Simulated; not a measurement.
# Bands of GeSe along high-symmetry lines

A single layer of GeSe with a rectangular cell, 2.6 Å from its lowest to its highest nuclei; a = 4.280 Å and b = 3.973 Å in the plane. The bands below were computed with PBE (a plane-wave cutoff of 420 eV and 6 × 7 × 1 k-points). Dots are the computed points. Zero is the top of the valence band.

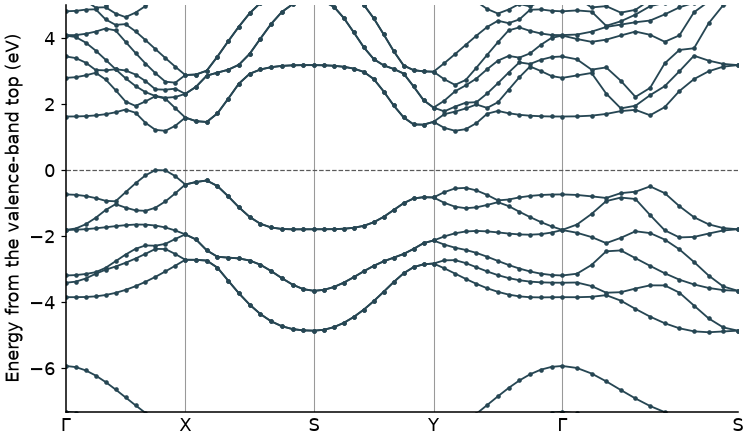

Along this path the valence-band top lies between X and Γ (about 25 % of the way from X) and the conduction-band bottom between X and Γ (about 17 % of the way from X). The gap is 1.19 eV, only 9 meV less than the smallest vertical one. Another minimum, between Y and Γ (about 17 % of the way from Y), lies only 2 meV higher. The uppermost set of filled bands, six in number, spans 4.9 eV on these lines. Gaps from PBE tend to fall short of measured ones, often by a third or more. Spin–orbit coupling isn't included.

```
point  highest filled (eV)  lowest empty (eV)  difference (eV)
    Γ                −0.74               1.62             2.36
    X                −0.44               1.59             2.03
    S                −1.79               3.18             4.97
    Y                −0.83               1.46             2.29
```

Run time: 8.8 s on 4 threads of Intel Xeon Platinum 8488C (Sapphire Rapids), shared host (SCF and bands, PBE, GeSe, 4 atoms, k-mesh 6×7×1, cutoff 420 eV).
